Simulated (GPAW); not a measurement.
## GaP: what the settings do to the optical spectrum

Settings are changed, step by step, from a base run on GaP.

Main program and level: GPAW 26.7.0; DFT, PBE, plane-wave PAW (GPAW data sets), scalar-relativistic, RPA, optical limit.

## (1) The starting structure

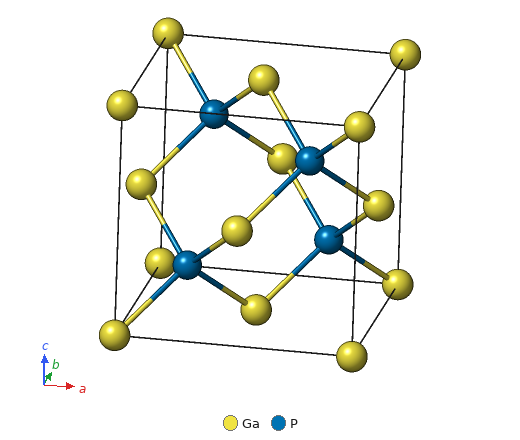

Start, viewed slightly off an axis; gallium yellow, phosphorus blue. This picture shows the conventional cell, with its axes. Bonds to atoms that aren't drawn are left out. Some periodic images of atoms are drawn too.

Coordinates:

```cif
data_structure
_symmetry_space_group_name_H-M 'F-43m'
_symmetry_Int_Tables_number 216
_cell_length_a 5.4505
_cell_length_b 5.4505
_cell_length_c 5.4505
_cell_angle_alpha 90.000
_cell_angle_beta 90.000
_cell_angle_gamma 90.000
_cell_volume 161.92
loop_
_atom_site_label
_atom_site_type_symbol
_atom_site_symmetry_multiplicity
_atom_site_Wyckoff_symbol
_atom_site_fract_x
_atom_site_fract_y
_atom_site_fract_z
_atom_site_occupancy
Ga1 Ga 4 a 0.00000 0.00000 0.00000 1
P1 P 4 c 0.25000 0.25000 0.25000 1
```

## (2) Bands for the response

At the fixed density, many empty bands are solved on the mesh of the response, since the spectrum sums over them.

This step: DFT, PBE, plane-wave PAW (GPAW data sets), scalar-relativistic, bands at fixed density (GPAW 26.7.0).

Input file nscf.py:

```python
from ase.dft.bandgap import bandgap
from gpaw import GPAW, FermiDirac

calc = GPAW('gs.gpw').fixed_density(kpts={'size': (13, 13, 13), 'gamma': True}, nbands=34, convergence={'bands': 28},
                                    occupations=FermiDirac(0.001), txt='nscf.txt')
print('gap (eV)', bandgap(calc, output=None)[0])
print('direct gap (eV)', bandgap(calc, direct=True, output=None)[0])
print('top band over the Fermi level (eV)', min(calc.get_eigenvalues(kpt=k)[27] for k in range(len(calc.get_ibz_k_points()))) - calc.get_fermi_level())
calc.write('full.gpw', mode='all')
```

Command:

```bash
$ OMP_NUM_THREADS=1 python nscf.py
```

Numbers of over 12 decimals in the logs are rounded to 6 here.

The program printed:

```text
Diagonalizing LCAO Hamiltonian
Converting LCAO to pw mode
convergence criteria:
- Maximum integral of absolute [eigenst]ate change: 4e-08 eV^2 / valence electron
maximum number of iterations: 150

SCF iterations
|iter     |      energy | eigst |  dens |
|iter:   1||             | +3.62 |       |
|iter:   2||             | +1.86 |       |
|iter:   3||             | -0.20 |       |
[...]
|iter:   7||             | -6.36 |       |
|iter:   8||             | -7.21 |       |
|iter:   9||             | -7.92c|       |
SCF steps: 9
  __  _  _
 | _ |_)|_||  |
 |__||  | ||/\| - 26.7.0

Versions:
  Python: 3.12.14
  ASE:    3.29.0
  Numpy:  2.5.5
  Scipy:  1.18.1
  Libxc:  7.0.0

Input parameters:
  mode=PW(ecut=550.0),
  convergence={'bands': 28},
  gpts=array([21, 21, 21]),
  kpts=MonkhorstPack(size=(13, 13, 13), gamma=True),
  maxiter=150,
  nbands=34,
  occupations=Occupations(name='fermi-dirac', width=0.001, fixmagmom=False),
  parallel={},
  xc=XC(name='PBE')

--- standard output ---
gap (eV) 1.633598
direct gap (eV) 1.894894
top band over the Fermi level (eV) 28.831290
```

Elapsed: 61 s, on 1 thread of Arm Neoverse V1, shared host; peak memory 0.21 GiB.

Read-outs, printed or worked out from the files:

```
gap on the k-mesh      : 1.634 eV
direct gap on the mesh : 1.895 eV
```

## (3) Dielectric function, RPA

Local fields let the induced charge screen the field inside the cell, which as a rule lowers ε, most along directions where the density is uneven.

This step: DFT, PBE, plane-wave PAW (GPAW data sets), scalar-relativistic, RPA, optical limit (GPAW 26.7.0).

Input file df.py:

```python
from gpaw.response.df import DielectricFunction

df = DielectricFunction('full.gpw', frequencies={'type': 'nonlinear', 'domega0': 0.03, 'omega2': 8},
                        ecut=70,
                        eta=0.12,
                        nbands=28,
                        txt='df.txt')
for direction in ['x']:
    df.get_dielectric_function(xc='RPA', direction=direction, filename=f'df_{direction}.csv')
```

Command:

```bash
$ OMP_NUM_THREADS=1 python df.py
```

The program printed:

```text
Using integrator: PointIntegrator
NonLinearFrequencyDescriptor(from 0.000 to 46.548 eV, 456 points)
Nonperiodic BCs:  [False False False]
Using integrator: PointIntegrator
NonLinearFrequencyDescriptor(from 0.000 to 46.548 eV, 456 points)
Nonperiodic BCs:  [False False False]

Calculating chi0 body with:
    Ground state adapter containing:
    Number of spins: 1
    Number of kpoints: 2197
    Number of irreducible kpoints: 84
    Number of completely occupied states: 4
    Number of partially occupied states: 4

    Linear response parametrization:
    q_c: [0.0, 0.0, 0.0]
[...]
Calculating chi0 optical extensions with:
    Ground state adapter containing:
    Number of spins: 1
    Number of kpoints: 2197
    Number of irreducible kpoints: 84
    Number of completely occupied states: 4
    Number of partially occupied states: 4

    Linear response parametrization:
    Number of frequency points: 456
    Planewave cutoff: 70.0
    Number of bands: 28
    Number of planewaves: 59
    Broadening (eta): 0.12
Integrating chi0 head and wings.

Symmetries of q_c:
    Direct symmetries (Uq -> q): 24
    Indirect symmetries (TUq -> q): 24
In total 48 allowed symmetries.

84 groups of equivalent kpoints. 96.176604% reduction.

Integral kind: spectral function wings
```

It took 7.9 s on 1 thread; peak memory 0.27 GiB.

This step gave:

```
electronic dielectric constant ε∞, mean over x, y and z (by symmetry where fewer were run) : 9.401
main peak of Im epsilon, first axis                                                        : 4.462 eV
```

The Im ε, E ∥ x has structure finer than the step of the table below, so its rows give means over 0.5 eV, whole bins alone (the curve runs from 0 to 14.0 eV). Peaks (eV: height): 2.86: 10.1, 4.47: 21.8, 5.08: 19.6, 6.66: 8.99.

Values under the direct gap are tails of Lorentzian lines. The Im ε, E ∥ x by photon energy; means over each step:

```csv
photon energy (eV),"Im ε, E ∥ x"
0.5,0.0629
1.0,0.147
1.5,0.338
2.0,0.950
2.5,3.13
3.0,8.45
3.5,9.95
4.0,13.9
4.5,18.1
5.0,17.1
5.5,9.84
6.0,7.74
6.5,7.57
7.0,4.87
7.5,3.55
8.0,2.71
8.5,2.45
9.0,2.37
9.5,1.86
10.0,1.69
10.5,1.44
11.0,1.21
11.5,0.993
12.0,0.812
12.5,0.740
13.0,0.597
13.5,0.545
```

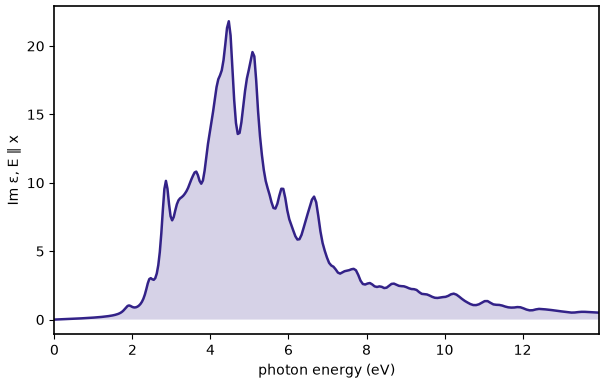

Im ε, E ∥ x against photon energy.

## (4) ALDA kernel with scissors of 2 eV

The adiabatic LDA kernel adds short-range exchange and correlation to the response; in crystals it binds no excitons.

This step: DFT, PBE, plane-wave PAW (GPAW data sets), scalar-relativistic, linear-response TDDFT with the ALDA kernel, optical limit (GPAW 26.7.0).

Changes to df.py since step 3:

```diff
@@ -6,4 +6,5 @@
                         nbands=28,
+                        eshift=2,
                         txt='df.txt')
 for direction in ['x']:
-    df.get_dielectric_function(xc='RPA', direction=direction, filename=f'df_{direction}.csv')
+    df.get_dielectric_function(xc='ALDA', direction=direction, filename=f'df_{direction}.csv')
```

Command:

```bash
$ OMP_NUM_THREADS=1 python df.py
```

The program printed:

```text
Using integrator: PointIntegrator
NonLinearFrequencyDescriptor(from 0.000 to 46.548 eV, 456 points)
Nonperiodic BCs:  [False False False]
Using integrator: PointIntegrator
NonLinearFrequencyDescriptor(from 0.000 to 46.548 eV, 456 points)
Nonperiodic BCs:  [False False False]

Calculating chi0 body with:
    Ground state adapter containing:
    Number of spins: 1
    Number of kpoints: 2197
    Number of irreducible kpoints: 84
    Number of completely occupied states: 4
    Number of partially occupied states: 4

    Linear response parametrization:
    q_c: [0.0, 0.0, 0.0]
[...]
Calculating chi0 optical extensions with:
    Ground state adapter containing:
    Number of spins: 1
    Number of kpoints: 2197
    Number of irreducible kpoints: 84
    Number of completely occupied states: 4
    Number of partially occupied states: 4

    Linear response parametrization:
    Number of frequency points: 456
    Planewave cutoff: 70.0
    Number of bands: 28
    Number of planewaves: 59
    Broadening (eta): 0.12
Integrating chi0 head and wings.

Symmetries of q_c:
    Direct symmetries (Uq -> q): 24
    Indirect symmetries (TUq -> q): 24
In total 48 allowed symmetries.

84 groups of equivalent kpoints. 96.176604% reduction.

Integral kind: spectral function wings
```

Elapsed: 9.3 s, on 1 thread; peak memory 0.55 GiB.

Read-outs, printed or worked out from the files:

- electronic dielectric constant ε∞, mean over x, y and z (by symmetry where fewer were run): 7.180
- main peak of Im epsilon, first axis: 6.444 eV

The Im ε has structure finer than the step of the table below, so its rows give means over 0.5 eV, whole bins alone (the curve runs from 0 to 14.0 eV). Peaks (eV: height): base run 2.86: 10.1, 4.47: 21.8, 5.08: 19.6, 6.66: 8.99; ALDA kernel with scissors of 2 eV 4.84: 11.0, 6.44: 23.6, 7.04: 20.0.

The runs together. Im ε against photon energy; means over each step:

```
photon energy (eV)  base run  ALDA kernel with scissors of 2 eV
               0.5    0.0629                             0.0184
               1.0     0.147                             0.0385
               1.5     0.338                             0.0624
               2.0     0.950                             0.0937
               2.5      3.13                              0.139
               3.0      8.45                              0.215
               3.5      9.95                              0.412
               4.0      13.9                               1.07
               4.5      18.1                               3.50
               5.0      17.1                               9.37
               5.5      9.84                               11.2
               6.0      7.74                               15.8
               6.5      7.57                               19.6
               7.0      4.87                               17.8
               7.5      3.55                               9.71
               8.0      2.71                               7.82
               8.5      2.45                               7.72
               9.0      2.37                               4.65
               9.5      1.86                               3.51
              10.0      1.69                               2.68
              10.5      1.44                               2.47
              11.0      1.21                               2.38
              11.5     0.993                               1.85
              12.0     0.812                               1.73
              12.5     0.740                               1.41
              13.0     0.597                               1.22
              13.5     0.545                              0.970
```

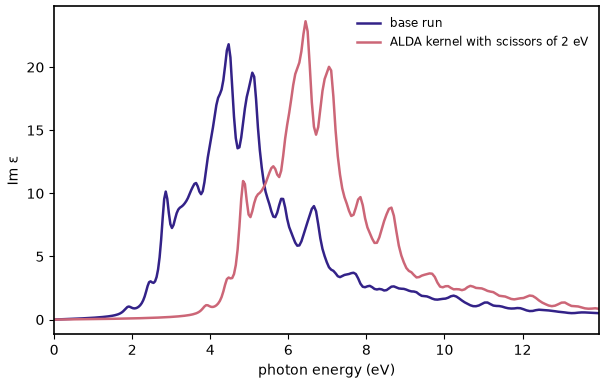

Im ε against photon energy.

ε∞ goes from 9.40 to 7.18 and the main peak goes from 4.46 to 6.44 eV, at about the same cost with the bands' step included (this step alone took 9.3 s, against 7.9 s). Kernel and scissors change together here, so their effects are mixed.

## (5) Summary of results

```json
{"electronic dielectric constant ε∞, mean over x, y and z (by symmetry where fewer were run) (RPA)": "9.40", "main peak of Im epsilon, first axis": "4.46 eV"}
```

**Reading.** ε∞ moves in “ALDA kernel with scissors of 2 eV” (-24 %). On the mesh the gap is 1.63 eV and the least direct gap 1.89 eV, so on this mesh the band edges lie at different points. In the base spectrum excitons and phonon-assisted transitions are missing; PBE gaps are as a rule too small, which pulls the onset down and ε∞ up. The sum runs over mesh points, so small or evenly spaced maxima can still be ripples of the mesh.

[Machine, clock and banner lines and Python warnings are left out of the logs.]

[Logs are printed without paths, hosts, clocks, repeated set-up lines and the standing remarks that a program may print on its own settings, such as how far it seeks lower states.]

[Hosts, paths, dates, database ids (printed as entryN), source tags and the programs' standing remarks are cut or masked in the printed files.]
